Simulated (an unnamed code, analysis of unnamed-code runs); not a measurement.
**A hop of H in Li2O (Fm-3m), charge +1**

Wanted: path and barrier of a jump of H in Li2O (Fm-3m) at charge +1. The case: H transfer from O to O, in a cell of 81 host atoms with 1 H put in.

Main program and level: unnamed code; plane-wave PAW DFT, PBEsol; nudged elastic band between two relaxed defect structures at fixed charge in a uniform background; PAW set soft_1.

### 1. The structure

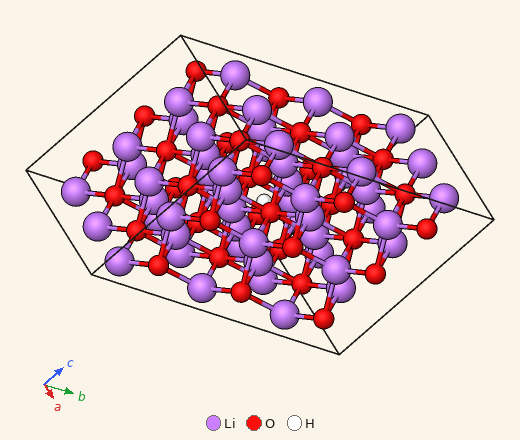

The starting structure, seen from a free direction (lithium purple, oxygen red, hydrogen white). Some periodic images of atoms are drawn too.

The cell holds 82 atoms: 54 Li, 27 O and 1 H. Cell: a = 9.712 Å, b = 9.712 Å, c = 9.712 Å, α = 60.0°, β = 60.0°, γ = 60.0°. It derives from Li2O (space group Fm-3m). Nearest the centre at fractional (0.500, 0.333, 0.667): H82 at 0.63 Å, Li44 at 1.14 Å, Li31 at 1.14 Å, O72 at 1.62 Å, O45 at 1.62 Å, Li62 at 2.56 Å, Li34 at 2.56 Å, Li7 at 2.56 Å. The cell carries charge +1.

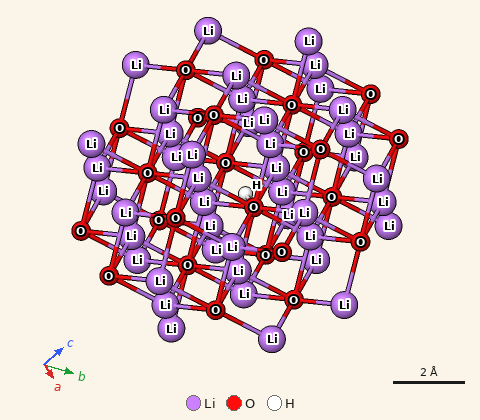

The atoms within 5 Å of the centre.

The cell's shortest repeat is 9.7 Å.

### 2. Relaxation of the start point, charge +1

A barrier is counted from a minimum, so both ends are relaxed first. Small random displacements break the symmetry of the ideal sites, so that the defect can distort if it gains by it. The charge of +1 is set by the electron count, and a uniform background keeps the cell neutral.

Input file qp1.start/input.yaml:

```yaml
crystal:
  lattice:
    - [0.0, 6.86718926, 6.86718926]
    - [6.86718926, 0.0, 6.86718926]
    - [6.86718926, 6.86718926, 0.0]
  atoms:
    - { symbol: Li, position: [0.25, 0.25, 0.25] }
    - { symbol: Li, position: [0.08333333, 0.08333333, 0.08333333] }
    - { symbol: O, position: [0.0, 0.0, 0.0] }
    - { symbol: Li, position: [0.25, 0.25, 0.58333333] }
    - { symbol: Li, position: [0.08333333, 0.08333333, 0.41666667] }
    - { symbol: O, position: [0.0, 0.0, 0.33333333] }
    - { symbol: Li, position: [0.25, 0.25, 0.91666667] }
    - { symbol: Li, position: [0.08333333, 0.08333333, 0.75] }
    - { symbol: O, position: [0.0, 0.0, 0.66666667] }
    - { symbol: Li, position: [0.25, 0.58333333, 0.25] }
    - { symbol: Li, position: [0.08333333, 0.41666667, 0.08333333] }
    - { symbol: O, position: [0.0, 0.33333333, 0.0] }
    - { symbol: Li, position: [0.25, 0.58333333, 0.58333333] }
    - { symbol: Li, position: [0.08333333, 0.41666667, 0.41666667] }
    - { symbol: O, position: [0.0, 0.33333333, 0.33333333] }
    - { symbol: Li, position: [0.25, 0.58333333, 0.91666667] }
    - { symbol: Li, position: [0.08333333, 0.41666667, 0.75] }
    - { symbol: O, position: [0.0, 0.33333333, 0.66666667] }
    - { symbol: Li, position: [0.25, 0.91666667, 0.25] }
    - { symbol: Li, position: [0.08333333, 0.75, 0.08333333] }
    - { symbol: O, position: [0.0, 0.66666667, 0.0] }
    - { symbol: Li, position: [0.25, 0.91666667, 0.58333333] }
    - { symbol: Li, position: [0.08333333, 0.75, 0.41666667] }
    - { symbol: O, position: [0.0, 0.66666667, 0.33333333] }
    - { symbol: Li, position: [0.25, 0.91666667, 0.91666667] }
    - { symbol: Li, position: [0.08333333, 0.75, 0.75] }
    - { symbol: O, position: [0.0, 0.66666667, 0.66666667] }
    - { symbol: Li, position: [0.58333333, 0.25, 0.25] }
    - { symbol: Li, position: [0.41666667, 0.08333333, 0.08333333] }
    - { symbol: O, position: [0.33333333, 0.0, 0.0] }
    - { symbol: Li, position: [0.58333333, 0.25, 0.58333333] }
    - { symbol: Li, position: [0.41666667, 0.08333333, 0.41666667] }
    - { symbol: O, position: [0.33333333, 0.0, 0.33333333] }
    - { symbol: Li, position: [0.58333333, 0.25, 0.91666667] }
    - { symbol: Li, position: [0.41666667, 0.08333333, 0.75] }
    - { symbol: O, position: [0.33333333, 0.0, 0.66666667] }
    - { symbol: Li, position: [0.58333333, 0.58333333, 0.25] }
    - { symbol: Li, position: [0.41666667, 0.41666667, 0.08333333] }
    - { symbol: O, position: [0.33333333, 0.33333333, 0.0] }
    - { symbol: Li, position: [0.58333333, 0.58333333, 0.58333333] }
    - { symbol: Li, position: [0.41666667, 0.41666667, 0.41666667] }
    - { symbol: O, position: [0.33333333, 0.33333333, 0.33333333] }
    - { symbol: Li, position: [0.58333333, 0.58333333, 0.91666667] }
    - { symbol: Li, position: [0.41666667, 0.41666667, 0.75] }
    - { symbol: O, position: [0.33333333, 0.33333333, 0.66666667] }
    - { symbol: Li, position: [0.58333333, 0.91666667, 0.25] }
    - { symbol: Li, position: [0.41666667, 0.75, 0.08333333] }
    - { symbol: O, position: [0.33333333, 0.66666667, 0.0] }
    - { symbol: Li, position: [0.58333333, 0.91666667, 0.58333333] }
    - { symbol: Li, position: [0.41666667, 0.75, 0.41666667] }
    - { symbol: O, position: [0.33333333, 0.66666667, 0.33333333] }
    - { symbol: Li, position: [0.58333333, 0.91666667, 0.91666667] }
    - { symbol: Li, position: [0.41666667, 0.75, 0.75] }
    - { symbol: O, position: [0.33333333, 0.66666667, 0.66666667] }
    - { symbol: Li, position: [0.91666667, 0.25, 0.25] }
    - { symbol: Li, position: [0.75, 0.08333333, 0.08333333] }
    - { symbol: O, position: [0.66666667, 0.0, 0.0] }
    - { symbol: Li, position: [0.91666667, 0.25, 0.58333333] }
    - { symbol: Li, position: [0.75, 0.08333333, 0.41666667] }
    - { symbol: O, position: [0.66666667, 0.0, 0.33333333] }
    - { symbol: Li, position: [0.91666667, 0.25, 0.91666667] }
    - { symbol: Li, position: [0.75, 0.08333333, 0.75] }
    - { symbol: O, position: [0.66666667, 0.0, 0.66666667] }
    - { symbol: Li, position: [0.91666667, 0.58333333, 0.25] }
    - { symbol: Li, position: [0.75, 0.41666667, 0.08333333] }
    - { symbol: O, position: [0.66666667, 0.33333333, 0.0] }
    - { symbol: Li, position: [0.91666667, 0.58333333, 0.58333333] }
    - { symbol: Li, position: [0.75, 0.41666667, 0.41666667] }
    - { symbol: O, position: [0.66666667, 0.33333333, 0.33333333] }
    - { symbol: Li, position: [0.91666667, 0.58333333, 0.91666667] }
    - { symbol: Li, position: [0.75, 0.41666667, 0.75] }
    - { symbol: O, position: [0.66666667, 0.33333333, 0.66666667] }
    - { symbol: Li, position: [0.91666667, 0.91666667, 0.25] }
    - { symbol: Li, position: [0.75, 0.75, 0.08333333] }
    - { symbol: O, position: [0.66666667, 0.66666667, 0.0] }
    - { symbol: Li, position: [0.91666667, 0.91666667, 0.58333333] }
    - { symbol: Li, position: [0.75, 0.75, 0.41666667] }
    - { symbol: O, position: [0.66666667, 0.66666667, 0.33333333] }
    - { symbol: Li, position: [0.91666667, 0.91666667, 0.91666667] }
    - { symbol: Li, position: [0.75, 0.75, 0.75] }
    - { symbol: O, position: [0.66666667, 0.66666667, 0.66666667] }
    - { symbol: H, position: [0.56537, 0.333333, 0.666667] }
total_charge: 1
basis:
  ecutwfc: 420
  xc_grid: 2
hamiltonian:
  xc: pbesol
  pseudopotentials: { kind: paw, paw: { folder: soft_1 }, xc_functional: pbe }
kpoints:
  mp_grid: { grid: [1, 1, 1], shift: [0.25, 0.25, 0.25] }
scf:
  occupations: { method: fixed }
  max_iter: 150
output:
  forces: true
relax:
  f_tol: 0.02
  max_steps: 70
  random_displacement: { amplitude: 0.03, seed: 4771 }
```

On the command line:

```sh
> dft run input.yaml --threads 4 --pin off --max-ram 8478MiB --backend cpu --events-out ev --progress --plain --runs-dir out
```

Numbers of over 12 decimals in the logs are rounded to 6 here.

The program printed:

```text
[... repeated set-up lines and file paths are left out, and long positions are rounded to six places ...]
The last accepted step is kept in <dir> (removed where the run ends without a failure and the disk answers)
Engine: dft, aarch64-unknown-linux-gnu
Pseudopotentials: kind: paw
Pseudopotential: Li, paw, valence charge 3, recommended cutoff 420 eV (normal), soft_1/Li.paw
Pseudopotential: O, paw, valence charge 6, recommended cutoff 420 eV (normal), soft_1/O.paw
Pseudopotential: H, paw, valence charge 1, recommended cutoff 420 eV (normal), soft_1/H.paw
Functional definition: PBEsol
  exchange = pbesol_x
  correlation = pbesol_c
Crystal: 82 atoms, lattice volume = 647.690 Å³
Basis set: ecut = 420 eV, 12627 PW (Γ), exchange–correlation on 144×144×144 points (8 copies of the dense FFT grid, shifted against one another)
Bands: 244, of which v1, the nominal top of the filled ones, is band 162 counted from 1 (161 counted from 0)
Symmetry: 1 space group operations
k-points: 1
Non-local potential: Li, projectors of the file, l = 0: 3, l = 1: 2, l = 2: 1
Non-local potential: O, projectors of the file, l = 0: 2, l = 1: 2, l = 2: 1
Non-local potential: H, projectors of the file, l = 0: 2, l = 1: 1
PAW form: soft (Blöchl's): semilocal exchange-correlation on the pseudo side does not see the compensation charge
PAW frozen core: O, regenerated for the run's functional, and the local potential with it (the file was generated under x = pbe(κ = 0.804, μ = 0.219515), c = pbe(β = 0.066725))
PAW one-centre angular grid: Li, 110 points (default); XC on 64 Gauss nodes
PAW one-centre angular grid: O, 110 points (default); XC on 64 Gauss nodes
PAW one-centre angular grid: H, 110 points (default); XC on 64 Gauss nodes
Initial density: superposition of atomic densities (chi_scale 0.1, normalization cell, long waves kept (reshape's long-wave potential 0.03 eV rms))
Initial wavefunctions: pseudopotential atomic-orbital guess
Functional: x = pbesol(κ = 0.804, μ = 0.123457), c = pbesol(β = 0.046)
SCF iter   1: F=—  HF=-26203.783215 eV  |F-HF|=—  |Δ(HF+E_count)|=         —  Δρ=5.21e-2  dr2=1.38e1  ethr=3.10e-3  ⟨swp⟩=4.0  Hψ=771  notcnv=0  defer=76
preconditioner: auto → Resta (q_TF=auto, 2.431 Å⁻¹)  ε∞=2.9  [insulator: Δε(μ)=5.226 eV  Ē_g=15.681 eV  n_scr=168 (ndim 8)  ℏωp=21.4 eV  f_vac=0.000  ε∞_Penn≈2.9]
SCF iter   2: F=—  HF=-26203.658797 eV  |F-HF|=—  |Δ(HF+E_count)|=   1.24e-1  Δρ=3.06e-2  dr2=4.76e0  ethr=3.10e-3  ⟨swp⟩=2.0  Hψ=338  notcnv=0  defer=77
SCF iter   3: F=—  HF=-26204.468150 eV  |F-HF|=—  |Δ(HF+E_count)|=   8.09e-1  Δρ=1.45e-2  dr2=1.08e0  ethr=1.47e-3  ⟨swp⟩=3.0  Hψ=330  notcnv=0  defer=41
automatic band count: iteration 3 solves 208 bands in place of 244: the levels show a gap, and the empty bands left out lie too high to hold charge; the band table lists the bands solved (type scf.n_extra_bands for more)
SCF iter   4: F=—  HF=-26204.230426 eV  |F-HF|=—  |Δ(HF+E_count)|=   2.38e-1  Δρ=2.29e-3  dr2=2.62e-2  ethr=3.33e-4  ⟨swp⟩=4.0  Hψ=363  notcnv=0  defer=44
SCF iter   5: F=—  HF=-26204.257249 eV  |F-HF|=—  |Δ(HF+E_count)|=   2.68e-2  Δρ=1.24e-3  dr2=7.59e-3  ethr=8.08e-6  ⟨swp⟩=2.0  Hψ=325  notcnv=0  defer=44
SCF iter   6: F=—  HF=-26204.256056 eV  |F-HF|=—  |Δ(HF+E_count)|=   1.19e-3  Δρ=2.67e-4  dr2=2.95e-4  ethr=2.34e-6  ⟨swp⟩=2.0  Hψ=279  notcnv=0  defer=44
SCF iter   7: F=—  HF=-26204.256259 eV  |F-HF|=—  |Δ(HF+E_count)|=   2.03e-4  Δρ=1.01e-4  dr2=5.33e-5  ethr=9.11e-8  ⟨swp⟩=2.0  Hψ=277  notcnv=0  defer=44
SCF iter   8: F=—  HF=-26204.256282 eV  |F-HF|=—  |Δ(HF+E_count)|=   2.28e-5  Δρ=5.77e-5  dr2=1.41e-5  ethr=3.09e-9  ⟨swp⟩=4.0  Hψ=563  notcnv=0
SCF iter   9: F=-26204.256283 eV  HF=-26204.256283 eV  |F-HF|=2.38e-7  |Δ(HF+E_count)|=   1.31e-6  Δρ=1.23e-5  dr2=5.97e-7  ethr=3.09e-9  ⟨swp⟩=3.0  Hψ=480  notcnv=0
SCF 1 converged in 9 iterations: F = -26204.256283 eV  dr2 = 5.97e-7
  greatest PAW one-centre occupation: 1.000 electrons in one spin orbital (limit 2), on the Li atom at site 43 (counted from 0), in its partial waves of l = 0
relax step   1: F+E_penalty+E_count = -26204.25628317 eV  Δ(F+E_penalty+E_count) = +0.000e0 eV  max|allowed force component| = 3.714e0 eV/Å  Δτ_max = 0.0000 Å  (9 SCF iters, dr2 threshold 1.00e-5 eV, accepted)
[... the SCF cycles and remarks between the steps are left out from here to the last step ...]
relax step   2: F+E_penalty+E_count = -26205.51204705 eV  Δ(F+E_penalty+E_count) = -1.256e0 eV  max|allowed force component| = 2.183e0 eV/Å  Δτ_max = 0.1137 Å  (6 SCF iters, dr2 threshold 1.00e-4 eV, accepted)
relax step   3: F+E_penalty+E_count = -26206.24292451 eV  Δ(F+E_penalty+E_count) = -7.309e-1 eV  max|allowed force component| = 7.405e-1 eV/Å  Δτ_max = 0.2000 Å  (6 SCF iters, dr2 threshold 1.00e-4 eV, accepted)
relax step   4: F+E_penalty+E_count = -26206.35426595 eV  Δ(F+E_penalty+E_count) = -1.113e-1 eV  max|allowed force component| = 1.413e-1 eV/Å  Δτ_max = 0.1130 Å  (6 SCF iters, dr2 threshold 6.31e-5 eV, accepted)
relax step   5: F+E_penalty+E_count = -26206.36721717 eV  Δ(F+E_penalty+E_count) = -1.295e-2 eV  max|allowed force component| = 1.447e-1 eV/Å  Δτ_max = 0.1359 Å  (7 SCF iters, dr2 threshold 1.25e-6 eV, accepted)
relax step   6: F+E_penalty+E_count = -26206.37188150 eV  Δ(F+E_penalty+E_count) = -4.664e-3 eV  max|allowed force component| = 4.348e-2 eV/Å  Δτ_max = 0.0615 Å  (6 SCF iters, dr2 threshold 1.31e-6 eV, accepted)
relax step   7: F+E_penalty+E_count = -26206.37306186 eV  Δ(F+E_penalty+E_count) = -1.180e-3 eV  max|allowed force component| = 2.142e-2 eV/Å  Δτ_max = 0.0168 Å  (6 SCF iters, accepted)
relax step   8: F+E_penalty+E_count = -26206.37335244 eV  Δ(F+E_penalty+E_count) = -2.906e-4 eV  max|allowed force component| = 9.918e-2 eV/Å  Δτ_max = 0.0326 Å  (6 SCF iters, accepted)
relax step   9: F+E_penalty+E_count = -26206.37716869 eV  Δ(F+E_penalty+E_count) = -3.816e-3 eV  max|allowed force component| = 2.585e-1 eV/Å  Δτ_max = 0.1952 Å  (6 SCF iters, dr2 threshold 2.39e-6 eV, accepted)
relax step  10: F+E_penalty+E_count = -26206.38020655 eV  Δ(F+E_penalty+E_count) = -3.038e-3 eV  max|allowed force component| = 1.484e-1 eV/Å  Δτ_max = 0.0154 Å  (3 SCF iters, dr2 threshold 6.68e-5 eV, accepted)
relax step  11: F+E_penalty+E_count = -26206.39938499 eV  Δ(F+E_penalty+E_count) = -1.918e-2 eV  max|allowed force component| = 1.433e-1 eV/Å  Δτ_max = 0.2000 Å  (6 SCF iters, dr2 threshold 7.26e-6 eV, accepted)
relax step  12: F+E_penalty+E_count = -26206.39076927 eV  Δ(F+E_penalty+E_count) = +8.616e-3 eV  max|allowed force component| = 1.227e0 eV/Å  Δτ_max = 0.1979 Å  (6 SCF iters, dr2 threshold 6.76e-6 eV, rejected (line search))
relax step  13: F+E_penalty+E_count = -26206.40946893 eV  Δ(F+E_penalty+E_count) = -1.008e-2 eV  max|allowed force component| = 8.243e-2 eV/Å  Δτ_max = 0.0990 Å  (8 SCF iters, accepted)
relax step  14: F+E_penalty+E_count = -26206.41567911 eV  Δ(F+E_penalty+E_count) = -6.210e-3 eV  max|allowed force component| = 7.196e-2 eV/Å  Δτ_max = 0.1000 Å  (6 SCF iters, dr2 threshold 2.25e-6 eV, accepted)
relax step  15: F+E_penalty+E_count = -26206.41630706 eV  Δ(F+E_penalty+E_count) = -6.280e-4 eV  max|allowed force component| = 3.229e-3 eV/Å  Δτ_max = 0.0332 Å  (5 SCF iters, dr2 threshold 1.71e-6 eV, accepted)
iter 1 solved again at ethr=2.67e-10 eV; its pass at ethr=3.10e-3 eV (dr2=8.64e-7 eV) is discarded
SCF iter   1: F=—  HF=-26206.416614 eV  |F-HF|=—  |Δ(HF+E_count)|=         —  Δρ=1.33e-5  dr2=8.64e-7  ethr=2.67e-10  ⟨swp⟩=1.0  Hψ=440  notcnv=0  defer=42
automatic band count: iteration 1 solves 208 bands in place of 244: the levels show a gap, and the empty bands left out lie too high to hold charge; the band table lists the bands solved (type scf.n_extra_bands for more)
SCF iter   2: F=—  HF=-26206.416308 eV  |F-HF|=—  |Δ(HF+E_count)|=   3.06e-4  Δρ=4.40e-6  dr2=1.24e-7  ethr=2.67e-10  ⟨swp⟩=3.0  Hψ=329  notcnv=0  defer=42
SCF iter   3: F=-26206.416308 eV  HF=-26206.416308 eV  |F-HF|=1.64e-9  |Δ(HF+E_count)|=  6.29e-10  Δρ=2.23e-6  dr2=4.25e-8  ethr=3.09e-11  ⟨swp⟩=4.0  Hψ=467  notcnv=0
SCF 16 converged in 3 iterations: F = -26206.416308 eV  dr2 = 4.25e-8
relax step  16: F+E_penalty+E_count = -26206.41630750 eV  Δ(F+E_penalty+E_count) = -4.390e-7 eV  max|allowed force component| = 3.308e-3 eV/Å  Δτ_max = 0.0000 Å  (3 SCF iters, accepted)
SCF converged after 3 iterations
Free energy (F): -26206.416308 eV
Harris-Foulkes:  -26206.416308 eV  (|F-HF|=1.64e-9)
Internal energy: -26206.416308 eV  (E = F + TS)
E sigma→0 (E₀):  -26206.416308 eV
Fermi energy:    2.967413 eV
--- Per-component energies (eV) ---
  E_band       = -4611.366765
  E_kinetic    = 5535.684656
  E_local      = -15520.959605  (includes V_loc(G=0)·N_el)
  E_nonlocal   = 388.662110
  E_hartree    = 5099.615876
  E_xc         = -2445.105117
  E_vxc        = -3147.901255  (∫ρ·V_xc dr)
  E_paw        = -5465.025701  (= ΣΔE_a)
  E_vpaw       = -2066.120179  (= ΣTr[D̂ρ^β])
  E_aug_tail   = 0.036034  (compensation charges beyond the density's cutoff)
  E_ewald      = -13800.277334
  E_core_change = 0.952774  (= ΣΔE_core)
  E_smearing   = -0.000000  (= −TS)
  E_closure    = 0.000000  (closes the sum)
  E_deformation_potential = 17.803399  (in the stress; not in F)
  Σ components = -26206.416308   (vs F -26206.416308, Δ=0.00e0)
--- Forces (eV/Å), atoms counted from 1 ---
  atom   1  Li     0.00108508     0.00062266     0.00058041
  atom   2  Li    -0.00175207    -0.00092054     0.00028579
  [... 4 atoms left out ...]
  atom   7  Li     0.00330829     0.00058429     0.00140696
  [... 23 atoms left out ...]
  atom  31  Li     0.00022863     0.00044205     0.00178525
  [... 2 atoms left out ...]
  atom  34  Li    -0.00044136     0.00077618     0.00083538
  atom  35  Li    -0.00309656    -0.00106546    -0.00077970
  [... 4 atoms left out ...]
  atom  40  Li     0.00239113     0.00075724     0.00124885
  [... 3 atoms left out ...]
  atom  44  Li    -0.00038576    -0.00023642    -0.00248070
  atom  45  O      0.00053465     0.00104200     0.00096655
  [... 16 atoms left out ...]
  atom  62  Li     0.00039676     0.00059134    -0.00281961
  [... 9 atoms left out ...]
  atom  72  O      0.00018282     0.00013599     0.00146713
  [... 9 atoms left out ...]
  atom  82  H     -0.00022682     0.00108335    -0.00044390
  max |Σ_I F_I| component: 5.09e-5 eV/Å
--- Relaxed structure (16 steps of the walk, 15 accepted, 0 SCFs on fresh bases) ---
  F+E_penalty+E_count = -26206.41630750 eV   max|allowed force component| = 3.308e-3 eV/Å
  atoms:
    - { symbol: Li, position: [0.250235, 0.250704, 0.249150] }
    - { symbol: Li, position: [0.084136, 0.082411, 0.082949] }
    [... 4 atoms left out ...]
    - { symbol: Li, position: [0.248800, 0.247349, 0.917783] }
    [... 23 atoms left out ...]
    - { symbol: Li, position: [0.576693, 0.243796, 0.563608] }
    [... 2 atoms left out ...]
    - { symbol: Li, position: [0.577887, 0.245037, 0.943401] }
    - { symbol: Li, position: [0.414495, 0.081598, 0.752627] }
    [... 4 atoms left out ...]
    - { symbol: Li, position: [0.576933, 0.593762, 0.580405] }
    [... 3 atoms left out ...]
    - { symbol: Li, position: [0.387268, 0.435077, 0.755244] }
    - { symbol: O, position: [0.336313, 0.334715, 0.664695] }
    [... 16 atoms left out ...]
    - { symbol: Li, position: [0.767838, 0.054686, 0.755123] }
    [... 9 atoms left out ...]
    - { symbol: O, position: [0.665564, 0.332650, 0.667355] }
    [... 9 atoms left out ...]
    - { symbol: H, position: [0.593945, 0.261450, 0.735276] }
```

Wall time 2.1 min (4 threads of Arm Neoverse V1, shared host); peak memory 1.1 GiB; 6.1 min of CPU time.

(Part 1 of 4 ends here.)

[Logs are printed without paths, hosts, clocks, repeated set-up lines and the standing remarks that a program may print on its own settings, such as how far it seeks lower states.]

[Hosts, paths, dates, database ids (printed as entryN), source tags and the programs' standing remarks are cut or masked in the printed files.]
